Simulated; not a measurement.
CH4BFZn: single-point calculation

System: CH4BFZn.
Method: RKS BLYP/def2-TZVPD.

Some settings of this run were made unusual or wrong on purpose. The geometry comes from this level: PBE0-D4/def2-TZVP.

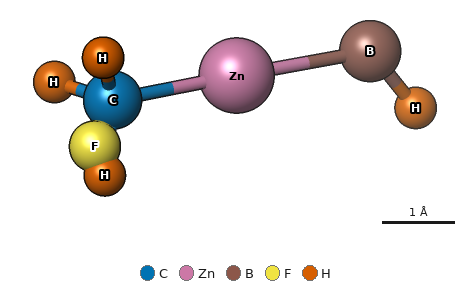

The structure as given in the input (ball-and-stick view, seen at a tilt). Sticks mark near contacts.

### Input
```yaml
crystal:
  periodic: [false, false, false]
  atoms:
    - {symbol: C, position_ang: [-0.890990, 1.305635, -0.819432]}
    - {symbol: Zn, position_ang: [0.089294, -0.131916, 0.062510]}
    - {symbol: B, position_ang: [1.130870, -1.702053, 0.994994]}
    - {symbol: F, position_ang: [-1.581081, 1.270911, -1.091872]}
    - {symbol: H, position_ang: [-1.881081, 0.970911, -1.141872]}
    - {symbol: H, position_ang: [-1.030161, 2.158894, -0.149590]}
    - {symbol: H, position_ang: [-0.357053, 1.662729, -1.704785]}
    - {symbol: H, position_ang: [1.009252, -2.882150, 0.756656]}
basis:
  gaussian: {orbitals: def2-TZVPD}
hamiltonian: {xc: {name: BLYP}}
output: {forces: true}
```

Launched with:
```bash
dft run in.yaml --threads 4 --pin off --events-out ev --progress --plain --max-ram 10444MiB
```

### The program's output
```
Functional definition: BLYP
  name "BLYP"
  cite "Becke, Phys. Rev. A 38, 3098 (1988) doi:10.1103/PhysRevA.38.3098"
  cite "Lee, Yang & Parr, Phys. Rev. B 37, 785 (1988) doi:10.1103/PhysRevB.37.785"
  parameter beta = 0.0042
  parameter a = 0.04918
  parameter b = 0.132
  parameter c = 0.2533
  parameter d = 0.349
  exchange = b88_x(beta = beta)
  correlation = lyp_c(a = a, b = b, c = c, d = d)
1204 factors; their error is unknown
mean field evaluation 1: about -52801.8524 eV, gradient 1.4e2 eV
mean field evaluation 2: about -52720.6335 eV, gradient 2.3e2 eV
mean field evaluation 4: about -52815.7743 eV, gradient 5.2e1 eV
mean field evaluation 8: about -52829.8541 eV, gradient 7.6e0 eV
mean field evaluation 16: about -52830.1921 eV, gradient 1.5e-1 eV
mean field evaluation 32: about -52829.0750 eV, gradient 7.6e0 eV
mean field -52830.13987293 eV, -1941.4718307752 hartree, gradient 3.0e-5 eV, S^2 0.000000; 2 other end points of the search recorded, 0 dependent functions left out
the calculation of the forces begins
reference -52830.14024442 eV, -1941.4718444274 hartree; 27, 27 occupied and 174, 174 virtual orbitals, 1204 factors
Total energy: -52830.14024442 eV, -1941.4718444274 hartree
Atom 0 at    -0.890990     1.305635    -0.819432 Å, force   225.483240    18.465826    87.545926 eV/Å
Atom 1 at     0.089294    -0.131916     0.062510 Å, force     0.684957    -2.433439     1.017755 eV/Å
Atom 2 at     1.130870    -1.702053     0.994994 Å, force    -0.413932     0.654894    -0.797300 eV/Å
Atom 3 at    -1.581081     1.270911    -1.091872 Å, force   -30.229667   180.513419   -55.731842 eV/Å
Atom 4 at    -1.881081     0.970911    -1.141872 Å, force  -206.516643  -203.136499   -35.277625 eV/Å
Atom 5 at    -1.030161     2.158894    -0.149590 Å, force     4.480837     3.918146     4.155686 eV/Å
Atom 6 at    -0.357053     1.662729    -1.704785 Å, force     6.415399     1.925808    -1.236438 eV/Å
Atom 7 at     1.009252    -2.882150     0.756656 Å, force     0.095810     0.091846     0.323839 eV/Å
Dipole moment:    -0.750513     0.714067    -0.530608 e Å
```

### What the run reported

| quantity | value |
| --- | --- |
| outcome | converged |
| total energy | −52830.1402 eV |
| SCF solution under orbital rotations | stable |
| largest force (length of the vector) | 291.819 eV/Å |
| dipole moment | 5.59 D |
| hardware | 4 threads of Intel Xeon, 15 GiB of memory available, shared host |
| wall time | 4.8 s (CPU time 17 s) |
| peak memory | 0.48 GiB |

This input holds a deliberate fault: two atoms are placed far too close. The program still converged, but the numbers can't be taken as results for the intended system.
